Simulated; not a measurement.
# Mo3WSe8: properties of a relaxed candidate

Aim: for this structure of Mo3WSe8, get its elastic tensor and get the carriers' masses.

Method: DFT PBE, scalar-relativistic, plane waves, PAW.

1 further run of the same task is left out (it didn't finish).

## (1) The starting structure

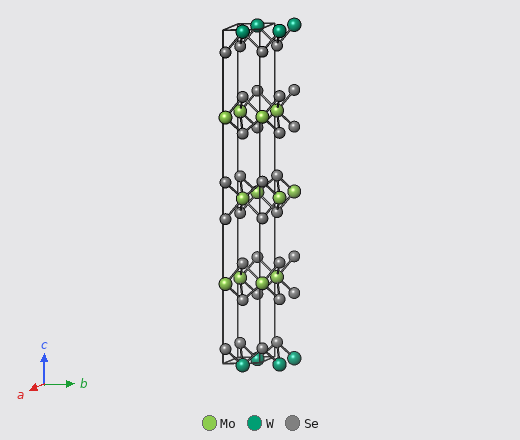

Start, viewed slightly off an axis; molybdenum green, tungsten teal, selenium grey. 2×2×1 cells are drawn. Atoms on the faces are drawn again on the opposite ones.

Structure file:

```cif
data_structure
_symmetry_space_group_name_H-M 'P-6m2'
_symmetry_Int_Tables_number 187
_cell_length_a 3.3206
_cell_length_b 3.3206
_cell_length_c 30.3188
_cell_angle_alpha 90.000
_cell_angle_beta 90.000
_cell_angle_gamma 120.000
_cell_volume 289.51
loop_
_atom_site_label
_atom_site_type_symbol
_atom_site_symmetry_multiplicity
_atom_site_Wyckoff_symbol
_atom_site_fract_x
_atom_site_fract_y
_atom_site_fract_z
_atom_site_occupancy
Mo1 Mo 2 i 0.66667 0.33333 0.25044 1
Mo2 Mo 1 d 0.33333 0.66667 0.50000 1
W1 W 1 c 0.33333 0.66667 0.00000 1
Se1 Se 2 h 0.33333 0.66667 0.30549 1
Se2 Se 2 h 0.33333 0.66667 0.80460 1
Se3 Se 2 i 0.66667 0.33333 0.05536 1
Se4 Se 2 i 0.66667 0.33333 0.55504 1
```

The cell was relaxed beforehand at this level, from a generated guess; it needn't be the stable form of this composition. At a tolerance of 0.02 Å it has space group P-6m2 (No. 187); it has 24.13 Å³/atom, an uncorrected energy of -0.65 eV/atom over the elements and, on its mesh, gap 1.22 eV.

## (2) Strained cells: the elastic tensor

Contents of input.yaml:

```yaml
crystal:
  lattice:
    - [3.3205794927, 0.0, 0.0]
    - [-1.6602897464, 2.875706196, 0.0]
    - [0.0, 0.0, 30.3187877565]
  atoms:
    - { symbol: Mo, position: [0.6666666667, 0.3333333333, 0.250444046] }
    - { symbol: Mo, position: [0.6666666667, 0.3333333333, 0.749555954] }
    - { symbol: Mo, position: [0.3333333333, 0.6666666667, 0.5] }
    - { symbol: W, position: [0.3333333333, 0.6666666667, 0.0] }
    - { symbol: Se, position: [0.3333333333, 0.6666666667, 0.3054885925] }
    - { symbol: Se, position: [0.3333333333, 0.6666666667, 0.8045996824] }
    - { symbol: Se, position: [0.6666666667, 0.3333333333, 0.0553573238] }
    - { symbol: Se, position: [0.6666666667, 0.3333333333, 0.5550443362] }
    - { symbol: Se, position: [0.3333333333, 0.6666666667, 0.1954003176] }
    - { symbol: Se, position: [0.3333333333, 0.6666666667, 0.6945114075] }
    - { symbol: Se, position: [0.6666666667, 0.3333333333, 0.9446426762] }
    - { symbol: Se, position: [0.6666666667, 0.3333333333, 0.4449556638] }
basis:
  ecutwfc: 420
kpoints:
  mp_grid: { grid: [12, 12, 1] }
hamiltonian:
  xc: pbe
scf:
  occupations: { method: fixed }
output:
  forces: true
  stress: true
  eigenvalues: true
  polarization: {}
elastic:
  mode: relaxed_ion
  stencil: two_point
```

Started as:

```
$ dft run input.yaml --threads 4 --pin off --max-ram 8192MiB --backend cpu --events-out ev --progress --plain --runs-dir out
```

The log of the run:

```text
Error: inconsistent input (output.polarization.axes, kpoints.mp_grid): the SCF mesh [12, 12, 1] has one point along b3, and a string of one point is the single-point formula of a large cell, not a Berry phase — drop the axis, sample it with more points, or give output.polarization.string_points
```

Wall time 0.09 s (4 threads of Intel Xeon at 2.70GHz, shared host); peak memory 0.095 GiB.

The input was turned down before any cycle.

## (3) Elastic constants, atoms relaxed, without polarisation

input.yaml: that of step 2 with these lines changed.

```diff
@@ -30,3 +30,2 @@
   eigenvalues: true
-  polarization: {}
 elastic:
```

Started as:

```
$ dft run input.yaml --threads 4 --pin off --max-ram 8192MiB --backend cpu --events-out ev --progress --plain --runs-dir out
```

The log of the run:

```text
Warning: RAYON_NUM_THREADS=4 ignored (pool sized by the plan → 4); use --threads N
Engine: dft, x86_64-unknown-linux-gnu
Pseudopotentials: kind: paw
Pseudopotential: Mo, paw, valence charge 14, recommended cutoff 420 eV (normal), Mo.paw
Pseudopotential: W, paw, valence charge 14, recommended cutoff 420 eV (normal), W.paw
Pseudopotential: Se, paw, valence charge 16, recommended cutoff 420 eV (normal), Se.paw
Functional definition: PBE
  parameter kappa = 0.804
  parameter beta = 0.06672455060314922
  exchange = pbe_x(kappa = kappa, mu = beta*pi^2/3)
  correlation = pbe_c(beta = beta)
Crystal: 12 atoms, lattice volume = 289.514 Å³
Basis set: ecut = 420 eV, 5777 PW (Γ), exchange–correlation on 48×48×432 points (8 copies of the dense FFT grid, shifted against one another)
Bands: 111, of which v1, the nominal top of the filled ones, is band 92 counted from 1 (91 counted from 0)
Symmetry: 12 space group operations
Space group: P-6m2 (ITA 187), of the structure as read, at distance tolerance 6.6e-5 Å
k-points: 19 of 144 (time reversal used)
Non-local potential: Mo, projectors of the file, l = 0: 3, l = 1: 2, l = 2: 2, l = 3: 1
Non-local potential: W, projectors of the file, l = 0: 3, l = 1: 2, l = 2: 2, l = 3: 1
Non-local potential: Se, projectors of the file, l = 0: 2, l = 1: 2, l = 2: 3, l = 3: 1
PAW form: soft (Blöchl's): semilocal exchange-correlation on the pseudo side does not see the compensation charge
PAW one-centre angular grid: Mo, 590 points (default); XC on 64 Gauss nodes
PAW one-centre angular grid: W, 590 points (default); XC on 64 Gauss nodes
PAW one-centre angular grid: Se, 590 points (default); XC on 64 Gauss nodes
Initial density: superposition of atomic densities (neutral atoms: chi_scale 0, normalization atom), corrected by the library's trained network
Initial wavefunctions: pseudopotential atomic-orbital guess
Functional: x = pbe(κ = 0.804, μ = 0.2195149727645171), c = pbe(β = 0.06672455060314922)
SCF iter   1: F=—  HF=-69013.340384 eV  |F-HF|=—  |Δ(HF+E_count)|=         —  Δρ=4.48e-3  dr2=3.90e-2  ethr=1.77e-3  ⟨swp⟩=5.0  Hψ=6476  notcnv=0  defer=273
preconditioner: auto → Resta (q_TF=auto, 2.530 Å⁻¹)  ε∞=6.0  [insulator: Δε(μ)=1.433 eV  Ē_g=8.315 eV  n_scr=102 (ndim 8)  ℏωp=18.5 eV  f_vac=0.205  ε∞_Penn≈6.0]
SCF iter   2: F=—  HF=-69013.356132 eV  |F-HF|=—  |Δ(HF+E_count)|=   1.57e-2  Δρ=2.59e-3  dr2=1.04e-2  ethr=2.12e-5  ⟨swp⟩=2.0  Hψ=3145  notcnv=0  defer=318
SCF iter   3: F=—  HF=-69013.363988 eV  |F-HF|=—  |Δ(HF+E_count)|=   7.86e-3  Δρ=8.44e-4  dr2=6.61e-3  ethr=5.63e-6  ⟨swp⟩=2.1  Hψ=2840  notcnv=0  defer=320
SCF iter   4: F=—  HF=-69013.363467 eV  |F-HF|=—  |Δ(HF+E_count)|=   5.21e-4  Δρ=2.35e-4  dr2=5.67e-4  ethr=3.59e-6  ⟨swp⟩=2.1  Hψ=2446  notcnv=0  defer=321
SCF iter   5: F=—  HF=-69013.363435 eV  |F-HF|=—  |Δ(HF+E_count)|=   3.20e-5  Δρ=2.31e-4  dr2=5.04e-4  ethr=3.08e-7  ⟨swp⟩=2.0  Hψ=3029  notcnv=0  defer=252
SCF iter   6: F=—  HF=-69013.363355 eV  |F-HF|=—  |Δ(HF+E_count)|=   8.05e-5  Δρ=8.83e-5  dr2=7.19e-5  ethr=2.74e-7  ⟨swp⟩=2.0  Hψ=2402  notcnv=0  defer=242
SCF iter   7: F=—  HF=-69013.363299 eV  |F-HF|=—  |Δ(HF+E_count)|=   5.57e-5  Δρ=3.74e-5  dr2=1.09e-5  ethr=3.91e-8  ⟨swp⟩=2.0  Hψ=3033  notcnv=0  defer=237
SCF iter   8: F=—  HF=-69013.363267 eV  |F-HF|=—  |Δ(HF+E_count)|=   3.19e-5  Δρ=1.63e-5  dr2=3.21e-6  ethr=5.91e-9  ⟨swp⟩=2.0  Hψ=2673  notcnv=0  defer=236
SCF iter   9: F=—  HF=-69013.363267 eV  |F-HF|=—  |Δ(HF+E_count)|=   2.52e-7  Δρ=1.01e-5  dr2=1.71e-6  ethr=1.74e-9  ⟨swp⟩=2.0  Hψ=2474  notcnv=0  defer=236
SCF iter  10: F=—  HF=-69013.363267 eV  |F-HF|=—  |Δ(HF+E_count)|=   9.17e-8  Δρ=4.34e-6  dr2=1.40e-7  ethr=9.28e-10  ⟨swp⟩=2.0  Hψ=2484  notcnv=0  defer=236
SCF iter  11: F=—  HF=-69013.363267 eV  |F-HF|=—  |Δ(HF+E_count)|=   9.80e-8  Δρ=1.69e-6  dr2=1.94e-8  ethr=7.59e-11  ⟨swp⟩=2.0  Hψ=3040  notcnv=0  defer=236
SCF iter  12: F=—  HF=-69013.363267 eV  |F-HF|=—  |Δ(HF+E_count)|=   1.96e-8  Δρ=1.92e-6  dr2=2.91e-8  ethr=1.05e-11  ⟨swp⟩=2.0  Hψ=3407  notcnv=0  defer=236
SCF iter  13: F=—  HF=-69013.363267 eV  |F-HF|=—  |Δ(HF+E_count)|=  4.51e-10  Δρ=4.00e-7  dr2=7.25e-10  ethr=1.05e-11  ⟨swp⟩=2.0  Hψ=2406  notcnv=0  defer=236
SCF iter  14: F=—  HF=-69013.363267 eV  |F-HF|=—  |Δ(HF+E_count)|=   1.21e-9  Δρ=1.84e-7  dr2=1.23e-10  ethr=3.94e-13 (applied; sched 1.00e-12)  ⟨swp⟩=2.3  Hψ=3574  notcnv=0  defer=236
SCF iter  15: F=—  HF=-69013.363267 eV  |F-HF|=—  |Δ(HF+E_count)|=  3.78e-10  Δρ=9.14e-8  dr2=6.08e-11  ethr=6.66e-14 (applied; sched 1.00e-12)  ⟨swp⟩=2.5  Hψ=3095  notcnv=0  defer=236
SCF iter  16: F=—  HF=-69013.363267 eV  |F-HF|=—  |Δ(HF+E_count)|=  1.46e-11  Δρ=3.80e-8  dr2=9.38e-12  ethr=3.30e-14 (applied; sched 1.00e-12)  ⟨swp⟩=2.0  Hψ=2621  notcnv=0  defer=236
SCF iter  17: F=—  HF=-69013.363267 eV  |F-HF|=—  |Δ(HF+E_count)|=  1.46e-11  Δρ=1.69e-8  dr2=2.66e-12  ethr=5.10e-15 (applied; sched 1.00e-12)  ⟨swp⟩=2.0  Hψ=2985  notcnv=0  defer=236
SCF iter  18: F=—  HF=-69013.363267 eV  |F-HF|=—  |Δ(HF+E_count)|=  2.91e-11  Δρ=9.69e-9  dr2=1.41e-12  ethr=1.45e-15 (applied; sched 1.00e-12)  ⟨swp⟩=2.0  Hψ=3020  notcnv=0  defer=236
SCF iter  19: F=—  HF=-69013.363267 eV  |F-HF|=—  |Δ(HF+E_count)|=  2.91e-11  Δρ=5.98e-9  dr2=7.71e-13  ethr=7.66e-16 (applied; sched 1.00e-12)  ⟨swp⟩=2.0  Hψ=2422  notcnv=0  defer=236
SCF iter  20: F=-69013.363267 eV  HF=-69013.363267 eV  |F-HF|=0.00e0  |Δ(HF+E_count)|=  2.91e-11  Δρ=2.23e-9  dr2=7.23e-14  ethr=1.00e-12  ⟨swp⟩=11.1  Hψ=10620  notcnv=0
SCF 1 converged in 20 iterations: F = -69013.363267 eV  dr2 = 7.23e-14
relax step   1: F+E_penalty+E_count = -69013.36326746 eV  Δ(F+E_penalty+E_count) = +0.000e0 eV  max|allowed force component| = 8.908e-4 eV/Å  Δτ_max = 0.0000 Å  (20 SCF iters, accepted)
[... from here on, the SCF cycles and remarks between the steps are left out ...]
relax step   2: F+E_penalty+E_count = -69013.36326739 eV  Δ(F+E_penalty+E_count) = +6.845e-8 eV  max|allowed force component| = 1.249e-3 eV/Å  Δτ_max = 0.0002 Å  (17 SCF iters, rejected (line search))
relax step   3: F+E_penalty+E_count = -69013.36326756 eV  Δ(F+E_penalty+E_count) = -1.079e-7 eV  max|allowed force component| = 1.290e-5 eV/Å  Δτ_max = 0.0001 Å  (10 SCF iters, accepted)
relax step   1: F+E_penalty+E_count = -69013.36261601 eV  Δ(F+E_penalty+E_count) = +0.000e0 eV  max|allowed force component| = 2.074e-2 eV/Å  Δτ_max = 0.0000 Å  (17 SCF iters, accepted)
relax step   2: F+E_penalty+E_count = -69013.36272289 eV  Δ(F+E_penalty+E_count) = -1.069e-4 eV  max|allowed force component| = 2.914e-3 eV/Å  Δτ_max = 0.0023 Å  (16 SCF iters, accepted)
relax step   3: F+E_penalty+E_count = -69013.36272388 eV  Δ(F+E_penalty+E_count) = -9.881e-7 eV  max|allowed force component| = 5.318e-4 eV/Å  Δτ_max = 0.0002 Å  (13 SCF iters, accepted)
relax step   4: F+E_penalty+E_count = -69013.36272393 eV  Δ(F+E_penalty+E_count) = -4.546e-8 eV  max|allowed force component| = 1.505e-4 eV/Å  Δτ_max = 0.0002 Å  (11 SCF iters, accepted)
relax step   5: F+E_penalty+E_count = -69013.36272394 eV  Δ(F+E_penalty+E_count) = -1.567e-8 eV  max|allowed force component| = 6.832e-5 eV/Å  Δτ_max = 0.0001 Å  (11 SCF iters, accepted)
relax step   6: F+E_penalty+E_count = -69013.36272398 eV  Δ(F+E_penalty+E_count) = -3.434e-8 eV  max|allowed force component| = 1.226e-4 eV/Å  Δτ_max = 0.0006 Å  (13 SCF iters, accepted)
relax step   7: F+E_penalty+E_count = -69013.36272400 eV  Δ(F+E_penalty+E_count) = -1.803e-8 eV  max|allowed force component| = 1.201e-4 eV/Å  Δτ_max = 0.0006 Å  (13 SCF iters, accepted)
relax step   8: F+E_penalty+E_count = -69013.36272400 eV  Δ(F+E_penalty+E_count) = -5.210e-9 eV  max|allowed force component| = 3.841e-5 eV/Å  Δτ_max = 0.0003 Å  (12 SCF iters, accepted)
relax step   1: F+E_penalty+E_count = -69013.36264479 eV  Δ(F+E_penalty+E_count) = +0.000e0 eV  max|allowed force component| = 2.059e-2 eV/Å  Δτ_max = 0.0000 Å  (17 SCF iters, accepted)
relax step   2: F+E_penalty+E_count = -69013.36274994 eV  Δ(F+E_penalty+E_count) = -1.052e-4 eV  max|allowed force component| = 2.413e-3 eV/Å  Δτ_max = 0.0070 Å  (17 SCF iters, accepted)
relax step   3: F+E_penalty+E_count = -69013.36275187 eV  Δ(F+E_penalty+E_count) = -1.926e-6 eV  max|allowed force component| = 2.084e-4 eV/Å  Δτ_max = 0.0046 Å  (15 SCF iters, accepted)
relax step   4: F+E_penalty+E_count = -69013.36275191 eV  Δ(F+E_penalty+E_count) = -3.839e-8 eV  max|allowed force component| = 3.602e-5 eV/Å  Δτ_max = 0.0009 Å  (14 SCF iters, accepted)
relax step   1: F+E_penalty+E_count = -69013.36253874 eV  Δ(F+E_penalty+E_count) = +0.000e0 eV  max|allowed force component| = 5.696e-2 eV/Å  Δτ_max = 0.0000 Å  (18 SCF iters, accepted)
relax step   2: F+E_penalty+E_count = -69013.36326321 eV  Δ(F+E_penalty+E_count) = -7.245e-4 eV  max|allowed force component| = 1.640e-3 eV/Å  Δτ_max = 0.0065 Å  (17 SCF iters, accepted)
relax step   3: F+E_penalty+E_count = -69013.36326340 eV  Δ(F+E_penalty+E_count) = -1.953e-7 eV  max|allowed force component| = 3.329e-4 eV/Å  Δτ_max = 0.0004 Å  (12 SCF iters, accepted)
relax step   4: F+E_penalty+E_count = -69013.36326345 eV  Δ(F+E_penalty+E_count) = -5.079e-8 eV  max|allowed force component| = 2.146e-4 eV/Å  Δτ_max = 0.0002 Å  (13 SCF iters, accepted)
relax step   5: F+E_penalty+E_count = -69013.36326379 eV  Δ(F+E_penalty+E_count) = -3.416e-7 eV  max|allowed force component| = 4.636e-4 eV/Å  Δτ_max = 0.0032 Å  (15 SCF iters, accepted)
relax step   6: F+E_penalty+E_count = -69013.36326381 eV  Δ(F+E_penalty+E_count) = -1.065e-8 eV  max|allowed force component| = 1.840e-4 eV/Å  Δτ_max = 0.0003 Å  (13 SCF iters, accepted)
relax step   7: F+E_penalty+E_count = -69013.36326381 eV  Δ(F+E_penalty+E_count) = -1.426e-9 eV  max|allowed force component| = 5.547e-6 eV/Å  Δτ_max = 0.0001 Å  (11 SCF iters, accepted)
relax step   1: F+E_penalty+E_count = -69013.36254530 eV  Δ(F+E_penalty+E_count) = +0.000e0 eV  max|allowed force component| = 5.647e-2 eV/Å  Δτ_max = 0.0000 Å  (18 SCF iters, accepted)
relax step   2: F+E_penalty+E_count = -69013.36310314 eV  Δ(F+E_penalty+E_count) = -5.578e-4 eV  max|allowed force component| = 5.088e-2 eV/Å  Δτ_max = 0.0080 Å  (17 SCF iters, accepted)
relax step   3: F+E_penalty+E_count = -69013.36326571 eV  Δ(F+E_penalty+E_count) = -1.626e-4 eV  max|allowed force component| = 2.665e-3 eV/Å  Δτ_max = 0.0052 Å  (17 SCF iters, accepted)
relax step   4: F+E_penalty+E_count = -69013.36326647 eV  Δ(F+E_penalty+E_count) = -7.554e-7 eV  max|allowed force component| = 1.144e-4 eV/Å  Δτ_max = 0.0004 Å  (13 SCF iters, accepted)
relax step   5: F+E_penalty+E_count = -69013.36326647 eV  Δ(F+E_penalty+E_count) = -2.328e-9 eV  max|allowed force component| = 5.554e-6 eV/Å  Δτ_max = 0.0000 Å  (9 SCF iters, accepted)
relax step   1: F+E_penalty+E_count = -69013.36292350 eV  Δ(F+E_penalty+E_count) = +0.000e0 eV  max|allowed force component| = 2.754e-2 eV/Å  Δτ_max = 0.0000 Å  (15 SCF iters, accepted)
relax step   2: F+E_penalty+E_count = -69013.36323651 eV  Δ(F+E_penalty+E_count) = -3.130e-4 eV  max|allowed force component| = 8.109e-3 eV/Å  Δτ_max = 0.0024 Å  (13 SCF iters, accepted)
relax step   3: F+E_penalty+E_count = -69013.36326973 eV  Δ(F+E_penalty+E_count) = -3.322e-5 eV  max|allowed force component| = 1.865e-4 eV/Å  Δτ_max = 0.0011 Å  (12 SCF iters, accepted)
relax step   4: F+E_penalty+E_count = -69013.36326974 eV  Δ(F+E_penalty+E_count) = -7.058e-9 eV  max|allowed force component| = 3.133e-5 eV/Å  Δτ_max = 0.0001 Å  (11 SCF iters, accepted)
iter 1 solved again at ethr=1.00e-12 eV; its pass at ethr=3.10e-3 eV (dr2=8.27e-11 eV) is discarded
SCF iter   1: F=—  HF=-69013.363317 eV  |F-HF|=—  |Δ(HF+E_count)|=         —  Δρ=2.13e-7  dr2=7.51e-11  ethr=1.00e-12  ⟨swp⟩=2.0  Hψ=15281  notcnv=0  defer=508
SCF iter   2: F=—  HF=-69013.363270 eV  |F-HF|=—  |Δ(HF+E_count)|=   4.77e-5  Δρ=1.32e-7  dr2=8.10e-11  ethr=4.08e-14 (applied; sched 1.00e-12)  ⟨swp⟩=3.4  Hψ=10501  notcnv=0  defer=508
SCF iter   3: F=—  HF=-69013.363270 eV  |F-HF|=—  |Δ(HF+E_count)|=    0.00e0  Δρ=7.44e-8  dr2=9.41e-12  ethr=4.40e-14 (applied; sched 1.00e-12)  ⟨swp⟩=2.0  Hψ=5123  notcnv=0  defer=508
SCF iter   4: F=—  HF=-69013.363270 eV  |F-HF|=—  |Δ(HF+E_count)|=  1.46e-11  Δρ=5.53e-8  dr2=5.26e-12  ethr=5.11e-15 (applied; sched 1.00e-12)  ⟨swp⟩=1.5  Hψ=4455  notcnv=0  defer=508
SCF iter   5: F=—  HF=-69013.363270 eV  |F-HF|=—  |Δ(HF+E_count)|=    0.00e0  Δρ=4.00e-8  dr2=2.60e-12  ethr=2.86e-15 (applied; sched 1.00e-12)  ⟨swp⟩=1.3  Hψ=4431  notcnv=0  defer=508
SCF iter   6: F=—  HF=-69013.363270 eV  |F-HF|=—  |Δ(HF+E_count)|=    0.00e0  Δρ=2.79e-8  dr2=1.28e-12  ethr=1.41e-15 (applied; sched 1.00e-12)  ⟨swp⟩=1.5  Hψ=4569  notcnv=0  defer=508
SCF iter   7: F=—  HF=-69013.363270 eV  |F-HF|=—  |Δ(HF+E_count)|=  2.91e-11  Δρ=1.25e-8  dr2=2.53e-13  ethr=6.95e-16 (applied; sched 1.00e-12)  ⟨swp⟩=2.0  Hψ=5463  notcnv=0  defer=508
SCF iter   8: F=—  HF=-69013.363270 eV  |F-HF|=—  |Δ(HF+E_count)|=    0.00e0  Δρ=9.71e-9  dr2=1.60e-13  ethr=1.00e-12  ⟨swp⟩=3.7  Hψ=12826  notcnv=0
Step cancelled. What follows is not a result of the run: it is the report of the last solve that finished, which converged after 11 SCF iterations.
Free energy (F): -69013.363270 eV
Harris-Foulkes:  -69013.363270 eV  (|F-HF|=1.46e-11)
Internal energy: -69013.363270 eV  (E = F + TS)
E sigma→0 (E₀):  -69013.363270 eV
Fermi energy:    9.526285 eV
--- Per-component energies (eV) ---
  E_band       = -3799.748223
  E_kinetic    = 2721.714282
  E_local      = -30888.751361  (includes V_loc(G=0)·N_el)
  E_nonlocal   = -4333.674648
  E_hartree    = 14610.815826
  E_xc         = -1652.197526
  E_vxc        = -1712.812266  (∫ρ·V_xc dr)
  E_paw        = -33458.143671  (= ΣΔE_a)
  E_vpaw       = 1192.148731  (= ΣTr[D̂ρ^β])
  E_aug_tail   = -0.004607  (compensation charges beyond the density's cutoff)
  E_ewald      = -16013.121565
  E_smearing   = -0.000000  (= −TS)
  E_closure    = 0.000000  (closes the sum)
  Σ components = -69013.363270   (vs F -69013.363270, Δ=0.00e0)
--- Forces (eV/Å), atoms counted from 1 ---
  atom   1  Mo    -0.00000000     0.00000107     0.00000466
  atom   2  Mo    -0.00000000     0.00000350    -0.00000459
  atom   3  Mo     0.00000000    -0.00000229    -0.00000007
  atom   4  W      0.00000000    -0.00000722    -0.00000006
  atom   5  Se    -0.00000000     0.00000531     0.00001023
  atom   6  Se    -0.00000000     0.00000774    -0.00000298
  atom   7  Se     0.00000000    -0.00002323     0.00000842
  atom   8  Se    -0.00000000     0.00000969     0.00000310
  atom   9  Se     0.00000000    -0.00001088     0.00000312
  atom  10  Se     0.00000000    -0.00000845    -0.00001008
  atom  11  Se    -0.00000000     0.00003133    -0.00000857
  atom  12  Se     0.00000000    -0.00000656    -0.00000321
  max |Σ_I F_I| component: 2.75e-8 eV/Å
End of that report.
Error: SIGTERM received: cancelled by the caller after 8 completed SCF iterations
```

Wall time 20 min (4 threads of Intel Xeon at 2.70GHz, shared host).

Time ran out before the run ended; nothing from it is used below.

[end of part 1 of 2]
